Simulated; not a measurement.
**Where C_i (4-fold void) puts its levels in the gap of SiC (F-43m)**

Wanted: the transition levels of a self-interstitial in SiC (F-43m), from a cell of 54 host atoms with 1 C put in.

Calculated with an electronic-structure code; place-levels on r2SCAN runs: charge-transition levels and formation energies with image-charge correction and potential alignment at the atomic sites.

**Measured values to reproduce.**

“Insight into the structural, elastic and electronic properties of a new orthorhombic 6O-SiC polytype” (2020, pmc:7200658) quotes from earlier work for SiC, cubic 3C zincblende (literature value): band gap (indirect gap) 2.4 eV [literature value; measurement temperature and method not stated].

### Step 1. Starting point

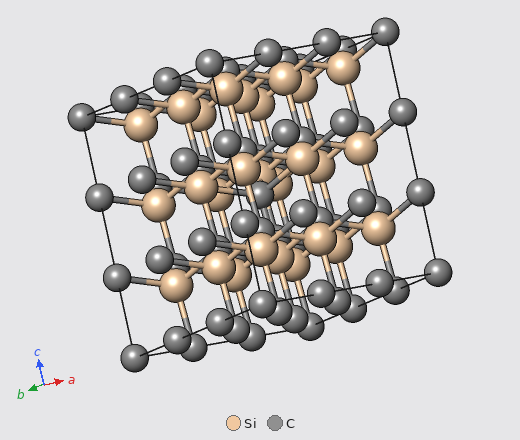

The starting structure, seen from a free direction (silicon light orange, carbon grey). Bonds to atoms that aren't drawn are left out. Some periodic images of atoms are drawn too.

The cell holds 55 atoms: 27 Si and 28 C. Its edges and angles: a = 9.242 Å, b = 9.242 Å, c = 9.242 Å, α = 60.0°, β = 60.0°, γ = 60.0°. It derives from SiC (space group F-43m). Nearest the centre at fractional (0.250, 0.917, 0.250): C55 at 0.00 Å, Si21 at 1.89 Å, Si3 at 1.89 Å, Si19 at 1.89 Å, Si33 at 1.89 Å, C4 at 2.18 Å, C20 at 2.18 Å, C2 at 2.18 Å.

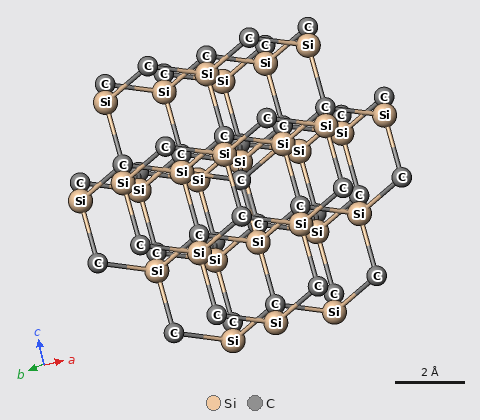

The atoms within 5 Å of the centre.

The host's dielectric constants go in as inputs: 7.01 for the electrons alone, 10.34 with the ions, computed on the host (DFPT, PBEsol, on the LDA cell), and a cell off the functional's own equilibrium shifts the ionic part.

The cell's shortest repeat is 9.2 Å.

### Step 2. The runs of each charge state

Levels follow from differences of total energies between charge states, each relaxed by itself.

Random displacements of about 0.05 Å break the site symmetry at the start, so that the relaxation can reach a distorted minimum if there is one. Forces are taken on a 2×2×2 shifted mesh. The cell holds 2 electrons more than the neutral one, with a uniform background that keeps it neutral on the whole.

The sampling was tested on the host first: at the k-points planned (1x1x1 shifted 0.25 0.25 0.25) its energy lies 0.119 eV an atom from the dense-mesh value, so the final energies take a denser sampling.

One of the inputs; charge, spin and start change from state to state.

qm2.relax/input.yaml

```yaml
crystal:
  lattice:
    - [0.0, 6.53484224, 6.53484224]
    - [6.53484224, 0.0, 6.53484224]
    - [6.53484224, 6.53484224, 0.0]
  atoms:
    - { symbol: Si, position: [0.0, 0.0, 0.0] }
    - { symbol: C, position: [0.08333333, 0.08333333, 0.08333333] }
    - { symbol: Si, position: [0.0, 0.0, 0.33333333] }
    - { symbol: C, position: [0.08333333, 0.08333333, 0.41666667] }
    - { symbol: Si, position: [0.0, 0.0, 0.66666667] }
[... 1 atom line left out ...]
    - { symbol: Si, position: [0.0, 0.33333333, 0.0] }
[... 1 atom line left out ...]
    - { symbol: Si, position: [0.0, 0.33333333, 0.33333333] }
[... 6 atom lines left out ...]
    - { symbol: C, position: [0.08333333, 0.75, 0.41666667] }
    - { symbol: Si, position: [0.0, 0.66666667, 0.66666667] }
[... 1 atom line left out ...]
    - { symbol: Si, position: [0.33333333, 0.0, 0.0] }
    - { symbol: C, position: [0.41666667, 0.08333333, 0.08333333] }
    - { symbol: Si, position: [0.33333333, 0.0, 0.33333333] }
[... 3 atom lines left out ...]
    - { symbol: Si, position: [0.33333333, 0.33333333, 0.0] }
[... 6 atom lines left out ...]
    - { symbol: C, position: [0.41666667, 0.75, 0.08333333] }
    - { symbol: Si, position: [0.33333333, 0.66666667, 0.33333333] }
    - { symbol: C, position: [0.41666667, 0.75, 0.41666667] }
    - { symbol: Si, position: [0.33333333, 0.66666667, 0.66666667] }
[... 1 atom line left out ...]
    - { symbol: Si, position: [0.66666667, 0.0, 0.0] }
[... 13 atom lines left out ...]
    - { symbol: Si, position: [0.66666667, 0.66666667, 0.33333333] }
[... 3 atom lines left out ...]
    - { symbol: C, position: [0.25, 0.916667, 0.25] }
  host:
    repeats: [3, 3, 3]
    atoms:
      - { symbol: Si, position: [0.0, 0.0, 0.0] }
      - { symbol: C, position: [0.25, 0.25, 0.25] }
total_charge: -2
basis:
  ecutwfc: 500
  xc_grid: 2
hamiltonian:
  xc: r2scan
kpoints:
  mp_grid: { grid: [2, 2, 2], shift: [0.5, 0.5, 0.5] }
scf:
  occupations: { method: fixed }
  max_iter: 80
output:
  forces: true
  charged_corrections:
    epsilon: 7.01
    static_epsilon: 10.34
    defect_position: [0.25, 0.916667, 0.25]
relax:
  f_tol: 0.02
  max_steps: 80
  random_displacement: { amplitude: 0.05, seed: 3595 }
checkpoint:
  write: "../qm2.relax.run"
  compress: false
  write_wavefunctions: true
  write_every: 100000
```

Run with:

```console
$ dft run input.yaml --threads 4 --pin off --max-ram 7536MiB --backend cpu --events-out ev --progress --plain --runs-dir out
```

The run of this state that the levels use, under r2SCAN:

qm2.point/input.yaml

```yaml
crystal:
  checkpoint: "../qm2.relax.run"
  host: checkpoint
total_charge: -2
basis:
  ecutwfc: 500
  xc_grid: 2
hamiltonian:
  xc: r2scan
kpoints:
  mp_grid: { grid: [2, 2, 2], shift: [0.5, 0.5, 0.5] }
scf:
  occupations: { method: fixed }
  max_iter: 80
output:
  forces: true
  eigenvalues: true
  charged_corrections:
    epsilon: 7.01
    static_epsilon: 10.34
    defect_position: [0.25, 0.916667, 0.25]
  eigenstates: { localisation: true }
  populations: true
  band_densities: [{ bands: [v1, v1] }, { bands: [c1, c1] }]
  write_density: true
  write_potential: true
  volumetric_format: npy
checkpoint:
  read: "../qm2.relax.run"
  write: "../qm2.point.run"
  compress: false
  write_wavefunctions: false
  write_every: 100000
```

Relaxations under r2SCAN at a 2×2×2 shifted mesh; times on 4 threads of Arm Neoverse V1, shared host:

```tsv
charge	moment (μB)	occupations	outcome	steps	largest displacement against the far atoms (Å)	time
−3	1	fixed	timeout	19	-	18 min
−2	0	fixed	converged	22	1.35	7.8 min
−1	1	fixed	timeout	13	-	13 min
0	0	fixed	converged	29	1.29	9.5 min
+1	1	fixed	timeout	12	-	11 min
−2	2	fixed	timeout	13	-	11 min
0	2	fixed	timeout	14	-	11 min
```

Single points under r2SCAN at a 2×2×2 shifted mesh; times on 4 threads of Arm Neoverse V1, shared host:

```tsv
charge	moment (μB)	occupations	outcome	time
−2	0	fixed	converged	26 s
0	0	fixed	converged	26 s
```

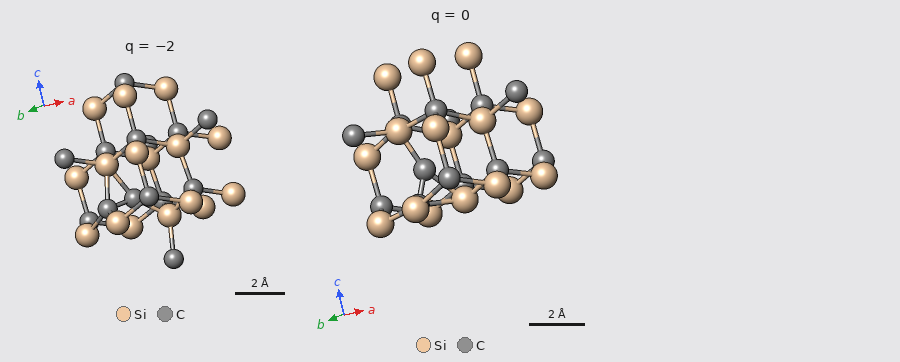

The structures near the centre after relaxation with r2SCAN, by charge.

Distances (Å) from C55 to the nearest atoms after relaxation with r2SCAN:

```tsv
charge	moment (μB)	1.	2.	3.	4.	5.	6.
−2	0	C 1.39	Si 1.68	Si 1.83	C 2.50	Si 2.51	C 2.58
0	0	C 1.36	Si 1.70	Si 1.88	C 2.50	C 2.50	Si 2.63
```

### Step 3. Levels against the band edges, r2SCAN

A charged cell interacts with its images and the background, and its potential has another zero than the host's. place-levels removes the first by a point-charge model, screened by the static dielectric constant since the ions have relaxed around the charge, and the second by comparing potentials at atoms far from the defect.

The host is a run of the defect-free crystal in the same cutoffs, grids and k-points, so that basis and sampling errors cancel in part in the differences. The host is run in a cell of 2 atoms on a matching mesh. Its band edges are searched through the zone by a band path, so the gap is smaller than, or equal to, that on the mesh. Chemical potentials are energies per atom of C (diamond), run with the same functional and cutoff. Carbon is taken as diamond, which semilocal functionals can put about 0.1 eV an atom over graphite.

levels.point.yaml

```yaml
host:
  run: host.point.run
states: [qm2.point.run, q0.point.run]
geometry_from:
  qm2.point.run: qm2.relax.run
  q0.point.run: q0.relax.run
  host.point.run: host.relax.run
chemical_potentials:
  C:
    energy: -251.555749
    dataset: <sha256 of the dataset>
epsilon: 7.01
static_epsilon: 10.34
vertical:
  - { from: qm2.point.run, to: qm2.point_neutral.run }
```

Run with:

```console
$ dft place-levels levels.point.yaml -- --threads 4 --pin off --max-ram 7536MiB
```

Numbers of over 12 decimals in the logs are rounded to 6 here.

Output:

```text
[... repeated set-up lines and file paths are left out, and long positions are rounded to six places ...]
(0/-2) 1.712 eV above the valence edge (+2.635 eV without the band-filling correction), 0.000 eV under the conduction edge
formation energy of charge 0: +6.951 eV with the Fermi level at the valence edge
formation energy of charge -2: +10.375 eV with the Fermi level at the valence edge
vertical -2 to 0: no energy, since no alignment is typed
  the change from vertical[0].from (qm2.point.run) to vertical[0].to (qm2.point_neutral.run): by its potential at epsilon 7.01 it stands at 0.135 0.044 0.084, with an rms radius of about 3.2 Å (2.2 1.8 1.5 Å across the planes of the cell's vectors); [...]
  edges by r2scan, gap 1.712 eV; the host is sampled to repeats of 18.48 Å
  the defect's cells are sampled to repeats of 18.48 Å, like sampling
  charge 0: +0.000 eV for its dipole among its images, +0.000 omitted
  charge -2: -24286.6044 eV with its correction of +0.513 eV, at epsilon 10.34, aligned at sites: +0.2319 eV, mean over 24 atomic sites at or beyond 4.62 Å from the defect at [0.2500, 0.9167, 0.2500], with -0.000000 for the charge's moments and without [...]
  of states[1] (q0.point.run): its alignment with the host at atomic sites is doubtful: the mean over the far sites moves by +0.0817 eV from their farther parts to their nearer, more than 0.05 eV. [...]
  of states[0] (qm2.point.run): it parts from the run at its places by a charge that spreads by about 2.2 Å along one vector (1.3 Å or more is wide), by its potential at epsilon 7.01, taken for that of held ions (one typed too small widens it), where the cell [...]
  of vertical[0].from (qm2.point.run): it parts from the run at its places by a charge that spreads by about 2.2 Å along one vector (1.3 Å or more is wide), by its potential at epsilon 7.01, taken for that of held ions (one typed too small widens it), where [...]
```

The job ended after 0.2 s (4 threads of Arm Neoverse V1, shared host).

Under r2SCAN the gap is 1.71 eV, (0/−2) 1.71 (with band filling) eV.

Levels between the charges placed, in eV above the valence top:

```tsv
	gap (eV)	(0/−2)
r2SCAN	1.71	1.71
```

Corrections by state:

```tsv
charge	moment (μB)	image terms and alignment (eV)	band filling (eV)	ε used	over the lowest of its charge, as the program ranks them, band filling apart (eV)
0	0.0	0.000	-	-	0.000
−2	0.0	0.513	-1.845	10.34	0.000
```

The charged structures listed were also run neutral, and place-levels reads from each pair, by the potential or the spins, how wide the charge is by which they differ; that can be the carrier of either run.

```tsv
charge	rms radius (Å)	spread where it is widest against the cell (Å)	wide from (Å)	reading
−2	3.2	2.20	1.31	wide
```

The neutral runs of these pairs need not share the spin of the lowest neutral state, and very wide values only mean spread over the cell.

From the program's caveats on the states, each cut to its opening words:

- charge 0: its alignment with the host at atomic sites is doubtful: the mean over the far sites moves by +0.0817 eV from their farther parts to their nearer, more than [...]
- charge −2: it parts from the run at its places by a charge that spreads by about 2.2 Å along one vector (1.3 Å or more is wide), by its potential at epsilon 7.01, taken [...]
- charge −2: a band-filling correction moves a carrier to the host's band edge, which changes its energy by -1.845 eV
- charge −2: the far atoms show a dipole or second moment of the defect's charge, for which the correction takes or leaves out 0.279 eV: further moments aren't read, and [...]

Formation energies (eV), elemental references (Δμ(C) = 0.00 eV):

```tsv
charge	Fermi level at the valence top	at the conduction bottom
0	6.95	6.95
−2	10.38	6.95
```

Charge transition levels, in eV, zero at the valence-band top of the host:

```tsv
	conduction bottom	valence top
C_i (4-fold void)	1.71	0.00
```

```tsv
	level	energy (eV)
C_i (4-fold void)	(0/−2)	1.71
```

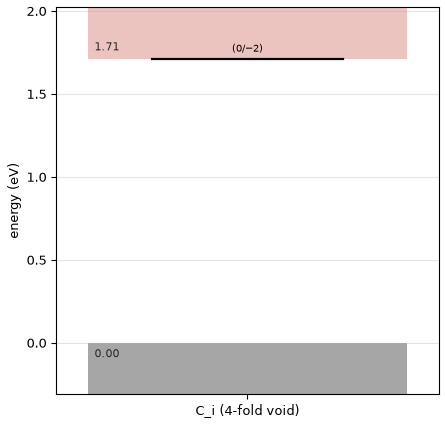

Charge transition levels. Shaded: valence and conduction bands.

### Step 4. Levels against the band edges, PBEsol

PBEsol on the same structure is run to see how far the result rests on the functional, though not on the errors that semilocal functionals share.

qm2.pbesol/input.yaml

```yaml
crystal:
  checkpoint: "../qm2.relax.run"
  host: checkpoint
total_charge: -2
basis:
  ecutwfc: 420
  xc_grid: 2
hamiltonian:
  xc: pbesol
kpoints:
  mp_grid: { grid: [2, 2, 2], shift: [0.5, 0.5, 0.5] }
scf:
  occupations: { method: fermi_dirac, width: 0.01 }
  max_iter: 80
output:
  forces: true
  eigenvalues: true
  charged_corrections:
    epsilon: 7.01
    static_epsilon: 10.34
    defect_position: [0.25, 0.916667, 0.25]
checkpoint:
  write: "../qm2.pbesol.run"
  compress: false
  write_wavefunctions: false
  write_every: 100000
```

Elapsed: 20 s, on 4 threads; peak memory 1.9 GiB; 78 s of CPU time.

levels.pbesol.yaml

```yaml
host:
  run: host.pbesol.run
  levels_from: { run: edges.pbesol.run }
states: [qm2.pbesol.run, q0.pbesol.run]
geometry_from:
  qm2.pbesol.run: qm2.relax.run
  q0.pbesol.run: q0.relax.run
  host.pbesol.run: host.relax.run
chemical_potentials:
  C:
    energy: -246.667945
    dataset: <sha256 of the dataset>
```

Run with:

```console
$ dft place-levels levels.pbesol.yaml -- --threads 4 --pin off --max-ram 7536MiB
```

Output:

```text
[...]
formation energy of charge 0: +6.599 eV with the Fermi level at the valence edge
formation energy of charge -2: +9.085 eV with the Fermi level at the valence edge
  edges by pbesol of host.levels_from (edges.pbesol.run), its mesh sampled to repeats of 33.89 Å (the valence edge +0.096 eV and the conduction edge -0.480 eV from those of the host's own run), gap 1.243 eV; the host is sampled to repeats of 18.48 Å
[... the lines on each state left out ...]
```

It took 0.18 s on 4 threads.

Under PBEsol the gap is 1.24 eV, (0/−2) 1.24 (with band filling) eV; the stage before (r2SCAN) gave a gap of 1.71 eV and levels within 0.47 eV of these.

### Step 5. Side by side

Levels between neighbouring charges, in eV above each run's own valence top:

```tsv
	gap (eV)	(0/−2)	CPU time a state at this stage (restarts are quicker than cold starts)
r2SCAN, 2×2×2 shifted mesh	1.71	1.71	1.7 min
PBEsol on r2SCAN structures, 2×2×2 shifted mesh	1.24	1.24	80 s
```

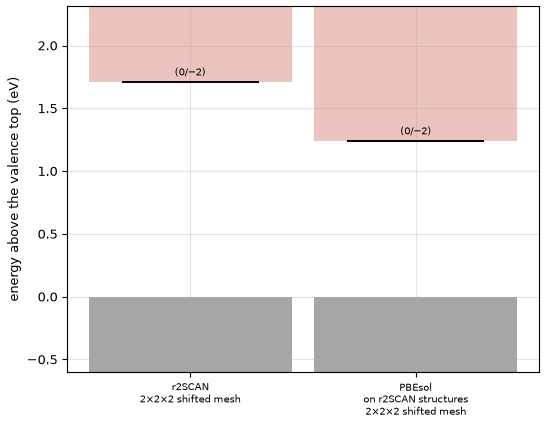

Levels between stable charges at each rung, each against its own band edges (shaded).

### Step 6. Results

```yaml
gap_of_the_host: 1.71 eV (r2SCAN)
level_0_minus_2: 1.71 eV above the valence top, at the conduction bottom (2.63 eV above the valence top without the band-filling term)
lowest_of_the_charges_placed_just_above_the_valence_top_0p02_ev: 0
lowest_of_the_charges_placed_just_below_the_conduction_bottom_0p02_ev: 0
lowest_formation_energy_at_mid_gap_of_the_charges_run_elemental_references: 6.95 eV
standing_of_these_levels: doubtful, see below
```

In words: Of the charges placed (−2 and 0), 0 is the lowest from 0.02 eV above the valence top to 0.02 eV below the conduction bottom, a gap of 1.71 eV. An unfinished run of charge −2 (2 μB) already stood 0.06 eV below the state placed, so levels with that charge are not final. Charge −1 is missing from the list. Charges above 0 were not placed, so these runs say nothing of levels that involve them. States placed: 0 at 0 μB; −2 at 0 μB. Other spin states or structures, where not listed, weren't placed. The program finds carriers beyond a band edge of the host and adds a band-filling term at charge −2 (-1.84 eV); steps to such a charge show no bound level, and a defect level inside a band would be read the same way. At charge −2 and 0 the atom put in ends up to 1.3 Å from its starting place, so the name tells the start alone and the levels can join different sites. Charge −3, −1 and +1 was tried but is not among the states placed, since no run of it finished at this stage. The program doubts the alignment of potentials for at least one state, a sign that the cell is small. What this leaves open: r2SCAN makes the gap too small and tends to spread out bound carriers.

Computed beside measured:

```
                             quantity  measured           PBEsol           r2SCAN
band gap (least gap of the host) (eV)       2.4  1.24 (-1.16 eV)  1.71 (-0.69 eV)
```

Measured values from pmc:7200658 (2020).

**Verdict.** For the band gap, of the levels listed nearest comes r2SCAN (-0.69 eV, a clear miss) and farthest PBEsol (-1.16 eV, a clear miss). Local and semilocal functionals usually give gaps below the measured ones. Zero-point and thermal motion shift the measured gap.

[Logs are printed without paths, hosts, clocks, repeated set-up lines and the standing remarks that a program may print on its own settings, such as how far it seeks lower states.]

[Hosts, paths, dates, database ids (printed as entryN), source tags and the programs' standing remarks are cut or masked in the printed files.]

[Where a table of states has a column of steps, it counts the stored structures, which are thinned; the runs took as many ionic steps or more.]

[A defect's name tells the site on which it was built; relaxed atoms can leave that site.]

[For some hosts the program warned that the k-mesh of the response run may be too coarse for force constants and the static dielectric constant; such warnings are not shown here.]
